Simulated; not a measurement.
## Geometry relaxation of CoO (part 1 of 4)

- system: CoO (slab, 16 atoms in the cell)
- method: DFT PBE, scalar-relativistic, plane waves, PAW, spin-polarised

The structure derives from an entry of the Crystallography Open Database. The input holds or restrains some coordinates. Forces given for the steps count only the free coordinates. It belongs to a series of runs on one base structure; here: clean surface, atoms relaxed. Figures and captions count atoms from 1; the log counts them from 0 in places.

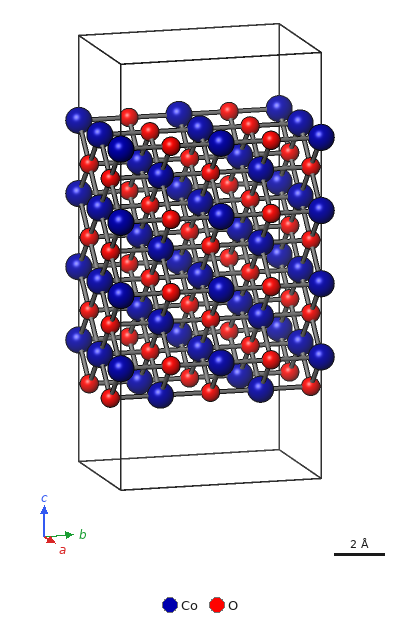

The input geometry (ball-and-stick view of the 2 × 2 repeat of the cell, with the vacuum cut short, seen slightly off an axis). An atom can appear more than once, as a periodic image.

## Input file
```yaml
crystal:
  lattice:
    - [3.01600031, 0.0, 0.0]
    - [0.0, 4.21449991, 0.0]
    - [0.0, 0.0, 27.5560010754]
  atoms:
    - { symbol: Co, position: [0.5, 0.5, 0.3084627547], spin: 3.0 }
    - { symbol: O, position: [0.5, 0.0, 0.3084627547] }
    - { symbol: Co, position: [0.0, 0.0, 0.3631876819], spin: 3.0 }
    - { symbol: O, position: [0.0, 0.5, 0.3631876819] }
    - { symbol: Co, position: [0.5, 0.5, 0.4179126092], spin: 3.0 }
    - { symbol: O, position: [0.5, 0.0, 0.4179126092] }
    - { symbol: Co, position: [0.0, 0.0, 0.4726375364], spin: 3.0 }
    - { symbol: O, position: [0.0, 0.5, 0.4726375364] }
    - { symbol: Co, position: [0.5, 0.5, 0.5273624636], spin: 3.0 }
    - { symbol: O, position: [0.5, 0.0, 0.5273624636] }
    - { symbol: Co, position: [0.0, 0.0, 0.5820873908], spin: 3.0 }
    - { symbol: O, position: [0.0, 0.5, 0.5820873908] }
    - { symbol: Co, position: [0.5, 0.5, 0.6368123181], spin: 3.0 }
    - { symbol: O, position: [0.5, 0.0, 0.6368123181] }
    - { symbol: Co, position: [0.0, 0.0, 0.6915372453], spin: 3.0 }
    - { symbol: O, position: [0.0, 0.5, 0.6915372453] }
basis:
  ecutwfc: 420.0
  fft_grid_basis: typed
kpoints:
  mp_grid: { grid: [9, 6, 1] }
hamiltonian:
  xc: pbe
  pseudopotentials: { kind: paw }
scf:
  occupations: { method: gaussian, width: 0.05 }
output:
  forces: true
  eigenvalues: true
  populations: true
efield:
  axis: 3
  dipole_correction: true
  ramp_width: 0.04
magnetization:
  spin_polarized: true
relax:
  adjacent_minimum: "off"
  f_tol: 0.04
  max_steps: 40
  constraints: [{ sites: [0, 1, 2, 3, 4, 5, 6, 7] }]
```

Launched with:
```bash
dft run input.yaml --threads 4 --pin off --max-ram 8847MiB --backend cpu --events-out ev --progress --plain --runs-dir out
```

## Log
```
Engine: dft, aarch64-unknown-linux-gnu
Pseudopotentials: kind: paw
Pseudopotential: Co, paw, valence charge 17, recommended cutoff 420 eV (normal), Co.paw
Pseudopotential: O, paw, valence charge 6, recommended cutoff 420 eV (normal), O.paw
Functional definition: PBE
  parameter kappa = 0.804
  parameter beta = 0.06672455060314922
  exchange = pbe_x(kappa = kappa, mu = beta*pi^2/3)
  correlation = pbe_c(beta = beta)
Crystal: 16 atoms, lattice volume = 350.262 Å³
Basis set: ecut = 420 eV, 6797 PW (Γ), exchange–correlation on 48×60×384 points (8 copies of the dense FFT grid, shifted against one another)
Bands: 125, of which v1, the nominal top of the filled ones, is band 92 counted from 1 (91 counted from 0)
Symmetry: 4 space group operations
k-points: 20 of 54
Non-local potential: Co, projectors of the file, l = 0: 3, l = 1: 2, l = 2: 3, l = 3: 1
Non-local potential: O, projectors of the file, l = 0: 2, l = 1: 2, l = 2: 1
PAW form: soft (Blöchl's): semilocal exchange-correlation on the pseudo side does not see the compensation charge
PAW one-centre angular grid: Co, 590 points (default); XC on 64 Gauss nodes
PAW one-centre angular grid: O, 110 points (default); XC on 64 Gauss nodes
Initial density: superposition of atomic densities (neutral atoms: chi_scale 0, normalization atom)
Starting moments: Σ|m| = 24 μB on 8 of 16 sites
Initial wavefunctions: pseudopotential atomic-orbital guess
Functional: x = pbe(κ = 0.804, μ = 0.2195149727645171), c = pbe(β = 0.06672455060314922)
SCF iter   1: F=—  HF=-45539.824752 eV  |F-HF|=—  |Δ(HF+E_count)|=         —  Δρ=5.67e-2 (↑5.67e-2 ↓5.31e-2)  dr2=3.76e1  dr2_m=1.50e0  M=24.176 μB ∫|m|=24.266 μB  β_m=1.00  ethr=3.10e-3  p=0.000 e·Å  D=1.77e-13 V/Å  ΔV_dip=-0.00 eV  dr2_dipole=8.65e-9  V_vac-E_F(+/−)=6.18/6.18 eV  ⟨swp⟩=6.6  Hψ=20220  notcnv=0  defer=90
Mixer restart at iter 1: flushing history
efield: sawtooth ramp at fractional position 0.9800 (placed from the atoms, in the widest stretch of the axis that holds none; the zero of the levels goes with the place), width 0.0400; the density the first Hamiltonian is built on has a dipole p = 0.000 e·Å; the dipole correction subtracts the counter field D = 1.77e-13 V/Å, which shifts the + side's vacuum level by -0.00 eV against the − side's; the planar-averaged density in the ramp window peaks in size at 9.9e-6 e/Å³
preconditioner: auto → LDOS  [metal: Δε(μ)=0.004 eV  Ē_g=11.234 eV  σ=0.050 eV  W_gap=0.04  n_scr=76 (ndim 8)  ℏωp=21.7 eV  f_vac=0.514  D(μ)=35.36/eV (n_scr^D=444)]
spin=Collinear: LDOS preconditioning applied to the charge; magnetization (m = ρ↑ − ρ↓) channel mixes plain (no charge-response kernel on spin).
SCF iter   2: F=—  HF=-45537.624579 eV  |F-HF|=—  |Δ(HF+E_count)|=         —  Δρ=4.05e-2 (↑4.05e-2 ↓3.31e-2)  dr2=1.97e1  dr2_m=9.00e-2  M=24.037 μB ∫|m|=24.241 μB  β_m=0.30  ethr=3.10e-3  p=0.000 e·Å  D=1.24e-4 V/Å  ΔV_dip=-0.00 eV  dr2_dipole=5.42e-5  V_vac-E_F(+/−)=5.86/5.87 eV  ⟨swp⟩=2.1  Hψ=8387  notcnv=0  defer=717
Mixer restart at iter 2: flushing history
density mixer auto → msr1: a metal under ldos (density of states about μ 2.94 of a free-electron gas's, 76 screened modes)
SCF iter   3: F=—  HF=-45536.259073 eV  |F-HF|=—  |Δ(HF+E_count)|=    1.37e0  Δρ=3.31e-2 (↑3.31e-2 ↓2.20e-2)  dr2=1.08e1  dr2_m=1.62e-1  M=24.036 μB ∫|m|=24.210 μB  β_m=0.61  ethr=3.10e-3  p=0.000 e·Å  D=1.68e-4 V/Å  ΔV_dip=-0.00 eV  dr2_dipole=1.09e-4  V_vac-E_F(+/−)=5.55/5.55 eV  ⟨swp⟩=2.0  Hψ=5564  notcnv=0  defer=717
SCF iter   4: F=—  HF=-45534.540423 eV  |F-HF|=—  |Δ(HF+E_count)|=    1.72e0  Δρ=1.35e-2 (↑8.00e-3 ↓1.35e-2)  dr2=5.38e-1  dr2_m=2.84e-1  M=23.985 μB ∫|m|=24.108 μB  β_m=0.68  ethr=3.10e-3  p=0.000 e·Å  D=1.23e-5 V/Å  ΔV_dip=-0.00 eV  dr2_dipole=1.74e-5  V_vac-E_F(+/−)=4.83/4.83 eV  ⟨swp⟩=2.7  Hψ=7846  notcnv=0  defer=703
SCF iter   5: F=—  HF=-45534.721142 eV  |F-HF|=—  |Δ(HF+E_count)|=   1.81e-1  Δρ=6.19e-3 (↑5.91e-3 ↓6.19e-3)  dr2=7.66e-2  dr2_m=9.21e-2  M=23.889 μB ∫|m|=24.030 μB  β_m=0.84  ethr=2.92e-4  p=0.000 e·Å  D=1.35e-4 V/Å  ΔV_dip=-0.00 eV  dr2_dipole=4.37e-6  V_vac-E_F(+/−)=4.47/4.48 eV  ⟨swp⟩=3.5  Hψ=9356  notcnv=0  defer=700
SCF iter   6: F=—  HF=-45534.786008 eV  |F-HF|=—  |Δ(HF+E_count)|=         —  Δρ=3.40e-3 (↑1.78e-3 ↓3.40e-3)  dr2=1.56e-2  dr2_m=1.64e-2  M=23.798 μB ∫|m|=23.951 μB  β_m=0.84  ethr=4.16e-5  p=-0.000 e·Å  D=-2.53e-4 V/Å  ΔV_dip=0.01 eV  dr2_dipole=1.32e-5  V_vac-E_F(+/−)=4.43/4.42 eV  ⟨swp⟩=2.5  Hψ=8822  notcnv=0  defer=700
SCF iter   7: F=—  HF=-45534.791903 eV  |F-HF|=—  |Δ(HF+E_count)|=   5.89e-3  Δρ=1.25e-3 (↑7.39e-4 ↓1.25e-3)  dr2=8.81e-3  dr2_m=1.75e-3  M=23.829 μB ∫|m|=23.985 μB  β_m=0.86  ethr=8.49e-6  p=0.000 e·Å  D=1.24e-4 V/Å  ΔV_dip=-0.00 eV  dr2_dipole=5.70e-7  V_vac-E_F(+/−)=4.38/4.38 eV  ⟨swp⟩=2.1  Hψ=8996  notcnv=0  defer=700
SCF iter   8: F=—  HF=-45534.794824 eV  |F-HF|=—  |Δ(HF+E_count)|=   2.92e-3  Δρ=9.12e-4 (↑3.43e-4 ↓9.12e-4)  dr2=2.24e-3  dr2_m=6.92e-4  M=23.836 μB ∫|m|=23.993 μB  β_m=0.93  ethr=4.79e-6  p=-0.000 e·Å  D=-1.56e-4 V/Å  ΔV_dip=0.00 eV  dr2_dipole=3.01e-6  V_vac-E_F(+/−)=4.35/4.35 eV  ⟨swp⟩=2.0  Hψ=6761  notcnv=0  defer=700
SCF iter   9: F=—  HF=-45534.796361 eV  |F-HF|=—  |Δ(HF+E_count)|=   1.54e-3  Δρ=6.43e-4 (↑2.87e-4 ↓6.43e-4)  dr2=1.10e-3  dr2_m=2.70e-4  M=23.838 μB ∫|m|=23.994 μB  β_m=0.97  ethr=1.22e-6  p=0.000 e·Å  D=2.22e-4 V/Å  ΔV_dip=-0.01 eV  dr2_dipole=6.85e-6  V_vac-E_F(+/−)=4.34/4.35 eV  ⟨swp⟩=2.1  Hψ=8710  notcnv=0  defer=700
SCF iter  10: F=—  HF=-45534.797103 eV  |F-HF|=—  |Δ(HF+E_count)|=   7.42e-4  Δρ=5.58e-4 (↑2.38e-4 ↓5.58e-4)  dr2=1.39e-3  dr2_m=1.63e-4  M=23.844 μB ∫|m|=24.000 μB  β_m=0.96  ethr=5.98e-7  p=-0.000 e·Å  D=-2.26e-4 V/Å  ΔV_dip=0.01 eV  dr2_dipole=1.20e-5  V_vac-E_F(+/−)=4.35/4.34 eV  ⟨swp⟩=2.5  Hψ=9130  notcnv=0  defer=700
SCF iter  11: F=—  HF=-45534.797229 eV  |F-HF|=—  |Δ(HF+E_count)|=   1.26e-4  Δρ=3.36e-4 (↑1.42e-4 ↓3.36e-4)  dr2=4.63e-4  dr2_m=6.53e-5  M=23.849 μB ∫|m|=24.004 μB  β_m=0.98  ethr=5.98e-7  p=0.000 e·Å  D=7.65e-5 V/Å  ΔV_dip=-0.00 eV  dr2_dipole=2.14e-6  V_vac-E_F(+/−)=4.34/4.34 eV  ⟨swp⟩=2.0  Hψ=8515  notcnv=0  defer=700
SCF iter  12: F=—  HF=-45534.797413 eV  |F-HF|=—  |Δ(HF+E_count)|=   1.84e-4  Δρ=2.68e-4 (↑1.12e-4 ↓2.68e-4)  dr2=2.14e-4  dr2_m=6.07e-5  M=23.850 μB ∫|m|=24.005 μB  β_m=0.99  ethr=2.52e-7  p=-0.000 e·Å  D=-7.93e-5 V/Å  ΔV_dip=0.00 eV  dr2_dipole=1.41e-6  V_vac-E_F(+/−)=4.34/4.34 eV  ⟨swp⟩=2.2  Hψ=8840  notcnv=0  defer=700
SCF iter  13: F=—  HF=-45534.797648 eV  |F-HF|=—  |Δ(HF+E_count)|=   2.35e-4  Δρ=2.66e-4 (↑1.35e-4 ↓2.66e-4)  dr2=2.59e-4  dr2_m=3.93e-5  M=23.854 μB ∫|m|=24.009 μB  β_m=0.89  ethr=1.16e-7  p=0.000 e·Å  D=1.08e-4 V/Å  ΔV_dip=-0.00 eV  dr2_dipole=9.47e-6  V_vac-E_F(+/−)=4.34/4.34 eV  ⟨swp⟩=2.5  Hψ=9387  notcnv=0  defer=700
SCF iter  14: F=—  HF=-45534.797696 eV  |F-HF|=—  |Δ(HF+E_count)|=   4.84e-5  Δρ=1.56e-4 (↑6.75e-5 ↓1.56e-4)  dr2=3.69e-5  dr2_m=2.07e-5  M=23.853 μB ∫|m|=24.009 μB  β_m=0.95  ethr=1.16e-7  p=0.000 e·Å  D=1.45e-5 V/Å  ΔV_dip=-0.00 eV  dr2_dipole=8.41e-8  V_vac-E_F(+/−)=4.34/4.34 eV  ⟨swp⟩=2.1  Hψ=8609  notcnv=0  defer=700
SCF iter  15: F=—  HF=-45534.797747 eV  |F-HF|=—  |Δ(HF+E_count)|=   5.03e-5  Δρ=1.51e-4 (↑5.02e-5 ↓1.51e-4)  dr2=2.88e-5  dr2_m=1.71e-5  M=23.853 μB ∫|m|=24.008 μB  β_m=0.97  ethr=2.00e-8  p=0.000 e·Å  D=3.08e-6 V/Å  ΔV_dip=-0.00 eV  dr2_dipole=2.37e-8  V_vac-E_F(+/−)=4.34/4.34 eV  ⟨swp⟩=2.5  Hψ=9624  notcnv=0  defer=700
SCF iter  16: F=—  HF=-45534.797833 eV  |F-HF|=—  |Δ(HF+E_count)|=   8.68e-5  Δρ=1.45e-4 (↑3.35e-5 ↓1.45e-4)  dr2=2.09e-5  dr2_m=1.68e-5  M=23.854 μB ∫|m|=24.010 μB  β_m=0.70  ethr=1.57e-8  p=-0.000 e·Å  D=-2.02e-7 V/Å  ΔV_dip=0.00 eV  dr2_dipole=1.30e-7  V_vac-E_F(+/−)=4.34/4.34 eV  ⟨swp⟩=2.2  Hψ=8770  notcnv=0  defer=700
SCF iter  17: F=—  HF=-45534.797916 eV  |F-HF|=—  |Δ(HF+E_count)|=   8.27e-5  Δρ=1.36e-4 (↑1.23e-5 ↓1.36e-4)  dr2=1.07e-5  dr2_m=1.60e-5  M=23.855 μB ∫|m|=24.011 μB  β_m=0.99  ethr=1.13e-8  p=-0.000 e·Å  D=-4.06e-6 V/Å  ΔV_dip=0.00 eV  dr2_dipole=1.23e-8  V_vac-E_F(+/−)=4.34/4.34 eV  ⟨swp⟩=2.1  Hψ=8698  notcnv=0  defer=700
SCF iter  18: F=—  HF=-45534.798006 eV  |F-HF|=—  |Δ(HF+E_count)|=   9.03e-5  Δρ=1.33e-4 (↑1.41e-5 ↓1.33e-4)  dr2=1.08e-5  dr2_m=1.50e-5  M=23.856 μB ∫|m|=24.012 μB  β_m=1.00  ethr=5.80e-9  p=0.000 e·Å  D=3.67e-6 V/Å  ΔV_dip=-0.00 eV  dr2_dipole=1.01e-7  V_vac-E_F(+/−)=4.34/4.34 eV  ⟨swp⟩=2.5  Hψ=8959  notcnv=0  defer=700
SCF iter  19: F=—  HF=-45534.798082 eV  |F-HF|=—  |Δ(HF+E_count)|=   7.60e-5  Δρ=1.35e-4 (↑6.93e-6 ↓1.35e-4)  dr2=9.68e-6  dr2_m=1.56e-5  M=23.857 μB ∫|m|=24.012 μB  β_m=0.18  ethr=5.80e-9  p=0.000 e·Å  D=3.59e-6 V/Å  ΔV_dip=-0.00 eV  dr2_dipole=9.66e-9  V_vac-E_F(+/−)=4.34/4.34 eV  ⟨swp⟩=2.2  Hψ=8660  notcnv=0  defer=700
SCF iter  20: F=-45534.798193 eV  HF=-45534.798173 eV  |F-HF|=2.02e-5  |Δ(HF+E_count)|=   9.08e-5  Δρ=1.38e-4 (↑7.32e-6 ↓1.38e-4)  dr2=1.01e-5  dr2_m=1.63e-5  M=23.858 μB ∫|m|=24.013 μB  β_m=0.38  ethr=5.26e-9  p=0.000 e·Å  D=5.97e-7 V/Å  ΔV_dip=-0.00 eV  dr2_dipole=6.63e-9  V_vac-E_F(+/−)=4.34/4.34 eV  ⟨swp⟩=2.8  Hψ=9060  notcnv=0  defer=700
SCF iter  21: F=-45534.798385 eV  HF=-45534.798363 eV  |F-HF|=2.23e-5  |Δ(HF+E_count)|=   1.89e-4  Δρ=1.46e-4 (↑7.87e-6 ↓1.46e-4)  dr2=1.15e-5  dr2_m=1.82e-5  M=23.859 μB ∫|m|=24.015 μB  β_m=0.66  ethr=5.26e-9  p=0.000 e·Å  D=2.34e-6 V/Å  ΔV_dip=-0.00 eV  dr2_dipole=2.28e-11  V_vac-E_F(+/−)=4.34/4.34 eV  ⟨swp⟩=3.0  Hψ=11044  notcnv=0  defer=700
SCF iter  22: F=-45534.798784 eV  HF=-45534.798762 eV  |F-HF|=2.26e-5  |Δ(HF+E_count)|=   3.99e-4  Δρ=1.46e-4 (↑1.13e-5 ↓1.46e-4)  dr2=1.21e-5  dr2_m=1.83e-5  M=23.863 μB ∫|m|=24.018 μB  β_m=0.69  ethr=5.26e-9  p=-0.000 e·Å  D=-5.02e-6 V/Å  ΔV_dip=0.00 eV  dr2_dipole=1.68e-8  V_vac-E_F(+/−)=4.34/4.34 eV  ⟨swp⟩=3.2  Hψ=12259  notcnv=0  defer=700
SCF iter  23: F=-45534.799195 eV  HF=-45534.799199 eV  |F-HF|=3.51e-6  |Δ(HF+E_count)|=   4.37e-4  Δρ=7.62e-5 (↑1.49e-5 ↓7.62e-5)  dr2=1.16e-5  dr2_m=5.04e-6  M=23.866 μB ∫|m|=24.021 μB  β_m=0.87  ethr=5.26e-9  p=0.000 e·Å  D=4.35e-6 V/Å  ΔV_dip=-0.00 eV  dr2_dipole=4.67e-7  V_vac-E_F(+/−)=4.34/4.34 eV  ⟨swp⟩=3.9  Hψ=13284  notcnv=0  defer=702
SCF iter  24: F=-45534.798577 eV  HF=-45534.798422 eV  |F-HF|=1.55e-4  |Δ(HF+E_count)|=   7.76e-4  Δρ=4.71e-4 (↑7.99e-5 ↓4.71e-4)  dr2=1.42e-4  dr2_m=2.02e-4  M=23.863 μB ∫|m|=24.017 μB  β_m=0.87  ethr=5.26e-9  p=0.000 e·Å  D=1.38e-5 V/Å  ΔV_dip=-0.00 eV  dr2_dipole=1.70e-7  V_vac-E_F(+/−)=4.34/4.34 eV  ⟨swp⟩=4.0  Hψ=13689  notcnv=0  defer=704  recentre
SCF iter  25: F=-45534.799162 eV  HF=-45534.799152 eV  |F-HF|=1.00e-5  |Δ(HF+E_count)|=   7.29e-4  Δρ=1.25e-4 (↑3.78e-5 ↓1.25e-4)  dr2=1.10e-5  dr2_m=1.51e-5  M=23.865 μB ∫|m|=24.020 μB  β_m=0.87  ethr=5.26e-9  p=0.000 e·Å  D=1.93e-6 V/Å  ΔV_dip=-0.00 eV  dr2_dipole=1.36e-11  V_vac-E_F(+/−)=4.34/4.34 eV  ⟨swp⟩=3.5  Hψ=12418  notcnv=0  defer=701  recentre
SCF iter  26: F=-45534.799205 eV  HF=-45534.799208 eV  |F-HF|=3.30e-6  |Δ(HF+E_count)|=   5.67e-5  Δρ=4.26e-5 (↑1.53e-5 ↓4.26e-5)  dr2=4.54e-6  dr2_m=1.02e-6  M=23.865 μB ∫|m|=24.020 μB  β_m=0.94  ethr=5.26e-9  p=0.000 e·Å  D=1.41e-6 V/Å  ΔV_dip=-0.00 eV  dr2_dipole=9.93e-8  V_vac-E_F(+/−)=4.34/4.34 eV  ⟨swp⟩=3.0  Hψ=11108  notcnv=0  defer=702
SCF iter  27: F=-45534.799190 eV  HF=-45534.799190 eV  |F-HF|=5.95e-7  |Δ(HF+E_count)|=   1.78e-5  Δρ=9.93e-5 (↑1.05e-5 ↓9.93e-5)  dr2=8.95e-6  dr2_m=7.91e-6  M=23.866 μB ∫|m|=24.020 μB  ethr=2.47e-9  p=0.000 e·Å  D=2.99e-6 V/Å  ΔV_dip=-0.00 eV  dr2_dipole=3.81e-8  V_vac-E_F(+/−)=4.34/4.34 eV  ⟨swp⟩=12.4  Hψ=30059  notcnv=0
at 3 of the mixer's solves, the last at iteration 21, it left a direction of its history that read negative out of its fit and stepped the other way along it
SCF 1 converged in 27 iterations: F = -45534.799190 eV  dr2 = 8.95e-6
  greatest PAW one-centre occupation: 1.004 electrons in one spin orbital (limit 2), on the Co atom at site 6 (counted from 0), in its partial waves of l = 1
relax step   1: F+E_penalty+E_count = -45534.79918977 eV  Δ(F+E_penalty+E_count) = +0.000e0 eV  max|allowed force component| = 1.161e0 eV/Å  Δτ_max = 0.0000 Å  (27 SCF iters, dr2 threshold 4.00e-5 eV, accepted)
Initial density: handed on by an earlier stage of this run
Starting moments: Σ|m| = 24 μB on 8 of 16 sites; this step starts from the density that it was given
Initial wavefunctions: those handed on with the density
iter 1 solved again at ethr=2.10e-5 eV; its pass at ethr=3.10e-3 eV (dr2=3.86e-2 eV) is discarded
```

The PBE relaxation behind this (16 atoms in its input) needed 25 min on 4 threads of Arm Neoverse N1, with a peak memory of 1.9 GiB. The host was shared, and the program was a development build.
